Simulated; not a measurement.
## Ta: single-point calculation

- system: Ta (slab, 6 atoms in the cell)
- method: DFT, PBEsol, plane waves, PAW, no spin polarisation

The structure derives from an entry of the Crystallography Open Database. Figures and captions count atoms from 1; the log counts them from 0 in places.

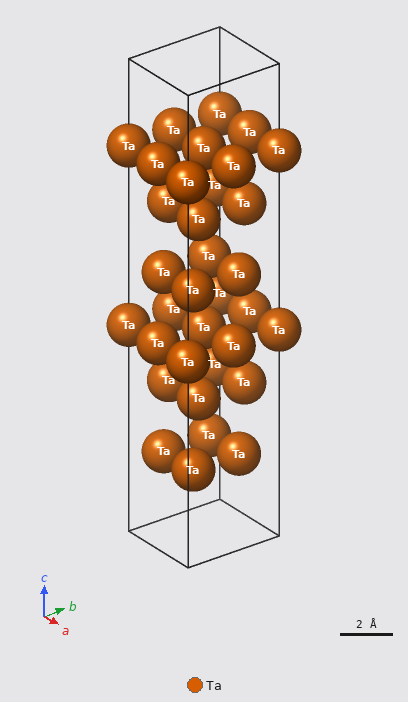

**Figure 1.** The structure as given in the input (spheres-only view of the 2 × 2 repeat of the cell, with the vacuum cut short, seen slightly off an axis).

Input file
```yaml
crystal:
  lattice:
    - [2.9525883343, 0.0, 0.0]
    - [-1.4762941672, 2.5570165044, 0.0]
    - [0.0, 0.0, 27.0538913993]
  atoms:
    - { symbol: Ta, position: [0.6666666667, 0.3333333333, 0.277224444] }
    - { symbol: Ta, position: [0.3333333333, 0.6666666667, 0.3663346664] }
    - { symbol: Ta, position: [0.0, 0.0, 0.4554448888] }
    - { symbol: Ta, position: [0.6666666667, 0.3333333333, 0.5445551112] }
    - { symbol: Ta, position: [0.3333333333, 0.6666666667, 0.6336653336] }
    - { symbol: Ta, position: [0.0, 0.0, 0.722775556] }
basis:
  ecutwfc: 420
  ecutrho_ratio: 6
kpoints:
  mp_grid: { grid: [12, 12, 1] }
hamiltonian:
  xc: pbesol
scf:
  occupations: { method: gaussian, width: 0.1 }
  n_extra_bands: 16
output:
  forces: true
  eigenvalues: true
  stress: true
efield:
  axis: 3
  dipole_correction: true
  ramp_width: 0.04
```

Run as:
```bash
dft run input.yaml --threads 1 --pin off --max-ram 2560MiB --backend cpu --events-out ev --progress --plain --runs-dir out
```

Log
```
scf.n_extra_bands = 16 over 39 filled bands (N_el = 78.0): the run solves 55 bands
Engine: dft, aarch64-unknown-linux-gnu
Pseudopotentials: kind: paw
Pseudopotential: Ta, paw, valence charge 13, recommended cutoff 420 eV (normal), Ta.paw
Functional definition: PBEsol
  exchange = pbesol_x
  correlation = pbesol_c
Crystal: 6 atoms, lattice volume = 204.252 Å³
Basis set: ecut = 420 eV, 3919 PW (Γ), exchange–correlation on 50×50×450 points (8 copies of the dense FFT grid, shifted against one another)
Bands: 55, of which v1, the nominal top of the filled ones, is band 39 counted from 1 (38 counted from 0)
Symmetry: 6 space group operations
k-points: 19 of 144 (time reversal used)
Non-local potential: Ta, projectors of the file, l = 0: 3, l = 1: 2, l = 2: 2, l = 3: 1
PAW form: soft (Blöchl's): semilocal exchange-correlation on the pseudo side does not see the compensation charge
PAW frozen core: Ta, regenerated for the run's functional, and the local potential with it (the file was generated under x = pbe(κ = 0.804, μ = 0.2195149727645171), c = pbe(β = 0.06672455060314922))
PAW one-centre angular grid: Ta, 590 points (default); XC on 64 Gauss nodes
Initial density: superposition of atomic densities (neutral atoms: chi_scale 0, normalization atom), corrected by the library's trained network
Initial wavefunctions: pseudopotential atomic-orbital guess
Functional: x = pbesol(κ = 0.804, μ = 0.12345679012345678), c = pbesol(β = 0.046)
SCF iter   1: F=—  HF=-58834.998307 eV  |F-HF|=—  |Δ(HF+E_count)|=         —  Δρ=7.59e-3  dr2=5.35e0  ethr=1.77e-3  p=-0.000 e·Å  D=-1.21e-14 V/Å  ΔV_dip=0.00 eV  dr2_dipole=1.99e-5  V_vac-E_F(+/−)=5.16/5.16 eV  ⟨swp⟩=6.7  Hψ=4563  notcnv=0  defer=17
efield: sawtooth ramp at fractional position 0.9800 (placed from the atoms, in the widest stretch of the axis that holds none; the zero of the levels goes with the place), width 0.0400; the density the first Hamiltonian is built on has a dipole p = -0.000 e·Å; the dipole correction subtracts the counter field D = -1.21e-14 V/Å, which shifts the + side's vacuum level by +0.00 eV against the − side's; the planar-averaged density in the ramp window peaks in size at 4.0e-5 e/Å³
preconditioner: auto → LDOS  [metal: Δε(μ)=0.037 eV  Ē_g=4.999 eV  σ=0.100 eV  W_gap=0.20  n_scr=20 (ndim 8)  ℏωp=14.2 eV  f_vac=0.404  D(μ)=10.31/eV (n_scr^D=116)  β→1.0]
SCF iter   2: F=—  HF=-58834.931819 eV  |F-HF|=—  |Δ(HF+E_count)|=   6.65e-2  Δρ=2.15e-3  dr2=1.44e-2  ethr=1.77e-3  p=0.000 e·Å  D=5.31e-5 V/Å  ΔV_dip=-0.00 eV  dr2_dipole=7.23e-5  V_vac-E_F(+/−)=4.83/4.83 eV  ⟨swp⟩=1.3  Hψ=1226  notcnv=0  defer=28
SCF iter   3: F=—  HF=-58834.930448 eV  |F-HF|=—  |Δ(HF+E_count)|=   1.37e-3  Δρ=8.68e-4  dr2=6.67e-3  ethr=1.85e-5  p=0.000 e·Å  D=9.81e-6 V/Å  ΔV_dip=-0.00 eV  dr2_dipole=2.94e-7  V_vac-E_F(+/−)=4.80/4.80 eV  ⟨swp⟩=2.5  Hψ=1792  notcnv=0  defer=62
SCF iter   4: F=—  HF=-58834.929742 eV  |F-HF|=—  |Δ(HF+E_count)|=   7.07e-4  Δρ=2.06e-4  dr2=2.84e-4  ethr=8.55e-6  p=0.000 e·Å  D=1.15e-5 V/Å  ΔV_dip=-0.00 eV  dr2_dipole=8.83e-8  V_vac-E_F(+/−)=4.77/4.77 eV  ⟨swp⟩=2.4  Hψ=1416  notcnv=0  defer=62
SCF iter   5: F=—  HF=-58834.929732 eV  |F-HF|=—  |Δ(HF+E_count)|=   9.37e-6  Δρ=8.69e-5  dr2=4.84e-5  ethr=3.63e-7  p=0.000 e·Å  D=2.03e-6 V/Å  ΔV_dip=-0.00 eV  dr2_dipole=4.18e-10  V_vac-E_F(+/−)=4.75/4.75 eV  ⟨swp⟩=2.7  Hψ=1661  notcnv=0  defer=62
SCF iter   6: F=—  HF=-58834.929950 eV  |F-HF|=—  |Δ(HF+E_count)|=   2.18e-4  Δρ=2.93e-5  dr2=7.50e-6  ethr=6.21e-8  p=0.000 e·Å  D=5.47e-7 V/Å  ΔV_dip=-0.00 eV  dr2_dipole=1.56e-9  V_vac-E_F(+/−)=4.74/4.74 eV  ⟨swp⟩=2.2  Hψ=1418  notcnv=0  defer=54
SCF iter   7: F=—  HF=-58834.929951 eV  |F-HF|=—  |Δ(HF+E_count)|=   9.84e-8  Δρ=9.68e-6  dr2=1.05e-6  ethr=9.61e-9  p=0.000 e·Å  D=3.49e-7 V/Å  ΔV_dip=-0.00 eV  dr2_dipole=2.02e-10  V_vac-E_F(+/−)=4.74/4.74 eV  ⟨swp⟩=2.2  Hψ=1315  notcnv=0  defer=54
SCF iter   8: F=—  HF=-58834.929951 eV  |F-HF|=—  |Δ(HF+E_count)|=   4.59e-8  Δρ=3.68e-6  dr2=1.00e-7  ethr=1.28e-10  p=0.000 e·Å  D=2.95e-8 V/Å  ΔV_dip=-0.00 eV  dr2_dipole=5.19e-11  V_vac-E_F(+/−)=4.74/4.74 eV  ⟨swp⟩=13.5  Hψ=5936  notcnv=0
SCF iter   9: F=-58834.929951 eV  HF=-58834.929951 eV  |F-HF|=1.35e-9  |Δ(HF+E_count)|=   1.53e-8  Δρ=1.01e-6  dr2=4.19e-9  ethr=1.28e-10  p=0.000 e·Å  D=1.07e-7 V/Å  ΔV_dip=-0.00 eV  dr2_dipole=2.99e-13  V_vac-E_F(+/−)=4.74/4.74 eV  ⟨swp⟩=4.6  Hψ=3136  notcnv=0
SCF 1 converged in 9 iterations: F = -58834.929951 eV  dr2 = 4.19e-9
  greatest PAW one-centre occupation: 1.000 electrons in one spin orbital (limit 2), on the Ta atom at site 2 (counted from 0), in its partial waves of l = 0
```

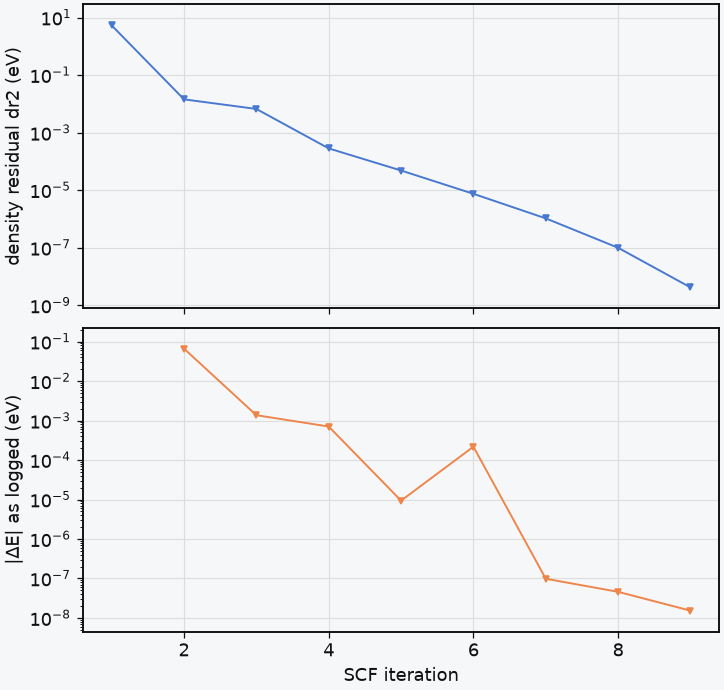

**Figure 2.** Convergence of the self-consistent field: density residual dr2 and size of the energy change against the SCF iteration. The residual falls at every step.

```
SCF converged after 9 iterations
Free energy (F): -58834.929951 eV
Harris-Foulkes:  -58834.929951 eV  (|F-HF|=1.35e-9)
Internal energy: -58834.881485 eV  (E = F + TS)
E sigma→0 (E₀):  -58834.905718 eV
Entropy (-TS):   -0.048466 eV (-8.078 meV/atom)
Fermi energy:    7.894348 eV
Dipole field:    D = 0.000001 V/Å  (p = 0.000001 e·Å, saw-weighted, corrected)
Work function:   Φ+ = 4.7359 eV   Φ− = 4.7360 eV
Levels:          The Fermi level and band energies are counted from a zero that moves with the ramp; work functions are not
--- Per-component energies (eV) ---
  E_band       = -1489.111710
  E_kinetic    = 2188.028881
  E_local      = -75958.006190  (includes V_loc(G=0)·N_el)
  E_nonlocal   = 103.000929
  E_hartree    = 37040.947507
  E_xc         = -1296.703657
  E_vxc        = -1216.016938  (∫ρ·V_xc dr)
  E_paw        = -49633.339763  (= ΣΔE_a)
  E_vpaw       = -688.013373  (= ΣTr[D̂ρ^β])
  E_aug_tail   = 0.000117  (compensation charges beyond the density's cutoff)
  E_efield     = 0.000000  (sawtooth field / dipole correction)
  E_vefield    = 0.000000  (∫n·V_field dr)
  E_ewald      = 28719.908812
  E_core_change = 1.281879  (= ΣΔE_core)
  E_smearing   = -0.048466  (= −TS)
  E_closure    = -0.000000  (closes the sum)
  Σ components = -58834.929951   (vs F -58834.929951, Δ=0.00e0)
--- Forces (eV/Å), atoms counted from 1 ---
  atom   1  Ta     0.00000000     0.00000000     0.13647528
  atom   2  Ta    -0.00000000     0.00000000    -0.15383374
  atom   3  Ta    -0.00000000     0.00000000    -0.05163728
  atom   4  Ta     0.00000000    -0.00000000     0.05163804
  atom   5  Ta     0.00000000     0.00000000     0.15383102
  atom   6  Ta    -0.00000000    -0.00000000    -0.13647276
  max |Σ_I F_I| component: 5.53e-7 eV/Å
--- Stress (GPa, compression-positive) ---
       -3.682651       0.000000      -0.000000
        0.000000      -3.682651       0.000000
       -0.000000       0.000000      -0.320270
  P = ⅓ Tr σ = -2.5619 GPa (-25.619 kbar)
--- Band table (eV; the first three rows and the last of 19) ---
  k-point 0: bands = ["-59.7868", "-59.7868", "-59.6395", "-59.6355", "-59.5653", "-59.5182", "-26.7226", "-26.6485", "-26.4291", "-26.1698", "-25.9034", "-25.8116", "-25.8116", "-25.8110", "-25.8110", "-25.7280", "-25.7280", "-25.7174", "-25.7174", "-25.6681", "-25.6508", "-25.6508", "-25.5867", "-25.5867", "-0.1730", "0.4563", "1.3716", "2.2771", "2.8407", "3.0615", "7.1406", "7.2652", "7.4957", "7.6652", "8.0926", "8.0999", "8.0999", "8.1087", "8.2969", "8.2969", "8.3862", "8.3862", "8.5320", "8.5811", "8.5811", "8.6460", "8.6460", "8.7738", "8.7738", "11.1278", "11.1278", "11.2622", "11.2622", "11.2992", "11.2992"]
  k-point 1: bands = ["-59.7821", "-59.7821", "-59.6346", "-59.6309", "-59.5606", "-59.5147", "-26.7012", "-26.6333", "-26.4231", "-26.1770", "-25.9315", "-25.8675", "-25.8577", "-25.8276", "-25.8268", "-25.7899", "-25.7699", "-25.7429", "-25.7305", "-25.7153", "-25.6640", "-25.6560", "-25.6385", "-25.5971", "0.0788", "0.6999", "1.6108", "2.5258", "3.1024", "3.3244", "6.9716", "7.1125", "7.3219", "7.5476", "7.6520", "7.7949", "8.0826", "8.1579", "8.2869", "8.3216", "8.3837", "8.4637", "8.5011", "8.5472", "8.6436", "8.7287", "8.7805", "8.8573", "9.0017", "10.6029", "10.6698", "11.0480", "11.1302", "11.4423", "11.5111"]
  k-point 2: bands = ["-59.7692", "-59.7692", "-59.6212", "-59.6183", "-59.5477", "-59.5054", "-26.6420", "-26.5926", "-26.4133", "-26.2178", "-26.0631", "-26.0142", "-25.9644", "-25.9406", "-25.8993", "-25.8709", "-25.8695", "-25.8345", "-25.7835", "-25.7662", "-25.7481", "-25.6994", "-25.6721", "-25.6259", "0.7831", "1.3703", "2.2508", "3.1763", "3.7900", "4.0266", "6.3896", "6.6848", "6.7953", "6.9885", "7.2029", "7.2301", "7.6939", "7.7932", "7.9453", "8.1578", "8.3951", "8.5925", "8.8114", "8.9516", "9.0036", "9.1531", "9.2089", "9.4911", "9.6546", "9.9725", "10.2843", "10.7354", "10.9289", "11.5516", "11.5625"]
  k-point 18: bands = ["-59.7073", "-59.7073", "-59.5574", "-59.5574", "-59.4729", "-59.4729", "-26.4973", "-26.4973", "-26.4892", "-26.4720", "-26.4716", "-26.4716", "-26.3567", "-26.3501", "-26.3501", "-26.2628", "-26.2628", "-26.2378", "-26.1250", "-26.1250", "-25.9359", "-25.9012", "-25.8664", "-25.8664", "5.1303", "5.1337", "5.1337", "5.4532", "5.4532", "5.4602", "5.7249", "5.7314", "5.7314", "6.1690", "6.1690", "7.2441", "7.2797", "7.2797", "7.4374", "7.7126", "7.7126", "7.7352", "7.7493", "10.0969", "10.0969", "10.2778", "10.3947", "10.3947", "11.6354", "11.6354", "12.8094", "13.0602", "13.0602", "13.1063", "14.8275"]
```

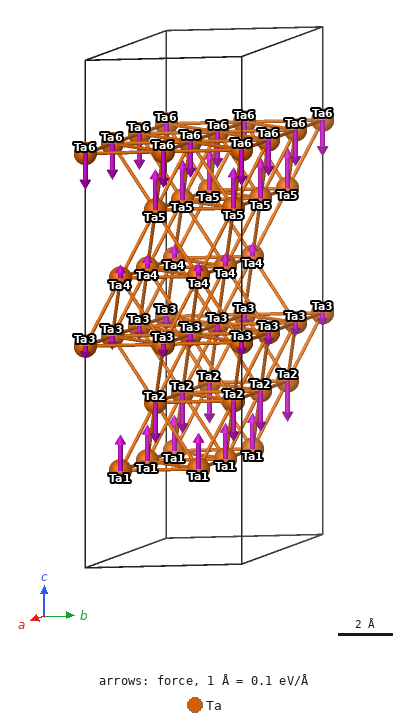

**Figure 3.** Forces on the atoms as pink arrows (ball-and-stick view of the 3 × 2 repeat of the cell, with the vacuum cut short, seen slightly off an axis; atoms are numbered from 1 in the order of the input). The largest act on Ta2, Ta5 (0.15 eV/Å); Ta1, Ta6 (0.14 eV/Å); Ta3, Ta4 (0.05 eV/Å). The geometry is not a stationary point of this energy.

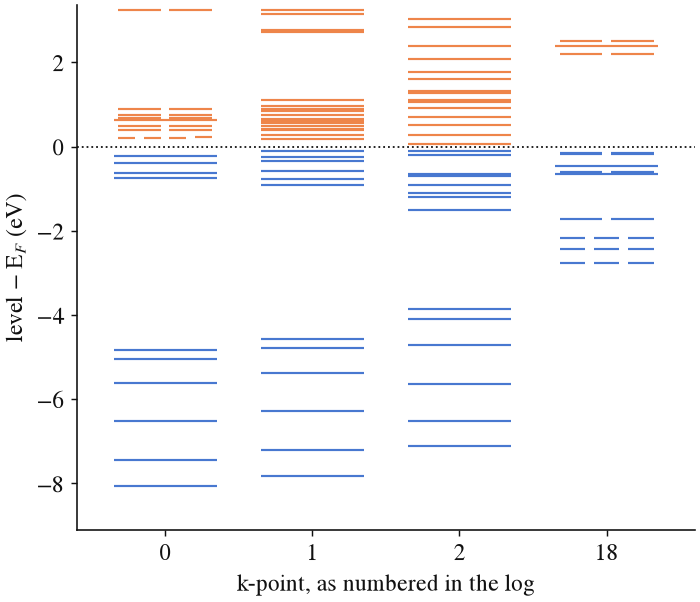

**Figure 4.** Kohn–Sham levels near the Fermi level (dotted) at the few k-points that the log prints; levels within 0.02 eV of each other stand side by side. The system is metallic on the full mesh.

Summary

```tsv
quantity	value
outcome	converged
electrons treated	78
free energy	−58834.9300 eV
Fermi energy	7.894 eV
gap on the k-point mesh	none (metallic)
largest force (length of the vector)	0.154 eV/Å
hardware	1 thread of Arm Neoverse V1, 112 GiB of memory available, shared host
wall time	24 s
peak memory	0.51 GiB
```

Notes

Settings chosen away from the usual ones: basis.ecutrho_ratio set to 6; scf.n_extra_bands set to 16. Spin–orbit coupling is left out, which matters for Ta.
